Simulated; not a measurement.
CdSe (F-43m): least direct gap against volume

The cell of CdSe (F-43m) is scaled evenly and the response computed anew at each volume, on one mesh.

It takes space group F-43m (No. 216, cubic). Conventional cell: a = 6.141 Å, b = 6.141 Å, c = 6.141 Å, α = 90.00°, β = 90.00°, γ = 90.00°. Cd on site a is surrounded by 4 Se at 2.66 Å. Se on site d is surrounded by 4 Cd at 2.66 Å.

Method: PBE, independent particles, k-mesh 6×6×6 with interpolation inside its cells, Gaussian parameter 0.1 eV.

Launch of the response step: `dft run input.yaml --threads 4 --pin off --max-ram 8192MiB --backend cpu --events-out ev --progress --plain --runs-dir out`. The series took 2.3 min in all, on 4 threads of Intel(R) Xeon(R) Processor @ 2.50GHz (Skylake/Cascade Lake), on a shared host.

| V/V₀ | V (Å³, primitive cell) | least direct gap (eV) |
| --- | --- | --- |
| 0.94 | 54.41 | 0.6763 |
| 0.96 | 55.57 | 0.6335 |
| 0.98 | 56.73 | 0.5913 |
| 1.00 | 57.88 | 0.5497 |
| 1.02 | 59.04 | ? |
| 1.04 | 60.20 | 0.4687 |
| 1.06 | 61.36 | 0.4294 |

For small changes the quantity should be close to linear in ln V.

Working, on the rows shown:

| x = ln(V/V₀) | y = least direct gap |
| --- | --- |
| -0.0618754 | 0.6763 |
| -0.040822 | 0.6335 |
| -0.0202027 | 0.5913 |
| 0 | 0.5497 |
| 0.0392207 | 0.4687 |
| 0.0582689 | 0.4294 |

Means: x̄ = -0.0042351, ȳ = 0.55815. Σ(x − x̄)(y − ȳ) = -0.02207, Σ(x − x̄)² = 0.01073. Slope = -0.02207 / 0.01073 = -2.057; intercept = ȳ − slope · x̄ = 0.54944. The line misses the rows shown by at most 0.0004 eV.

Predict the last column of the withheld row from the fit.

At x = 0.019803 the line gives y = 0.50871 eV. The run gave 0.5089 eV, so the interpolation is off by 0.00019 eV, 0.1 % of the range in the table.

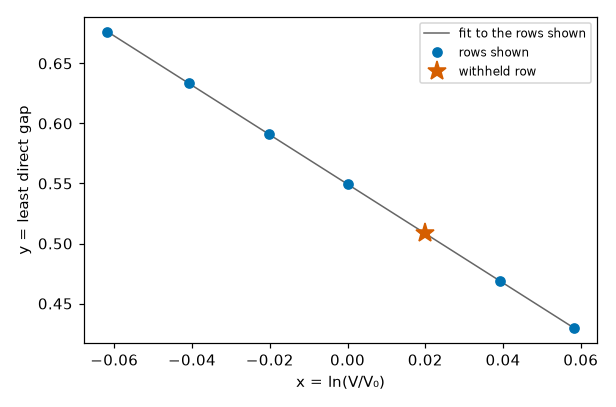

Between the rows on either side of x = 0 the slope is (0.5089 − 0.5913) / (0.019803 − (-0.020203)) = -2.06. That is a volume deformation potential of -2.1 eV: the least direct gap on this mesh widens by 21 meV for each per cent of compression. PBE gaps are as a rule too small. Spin-orbit coupling is left out.
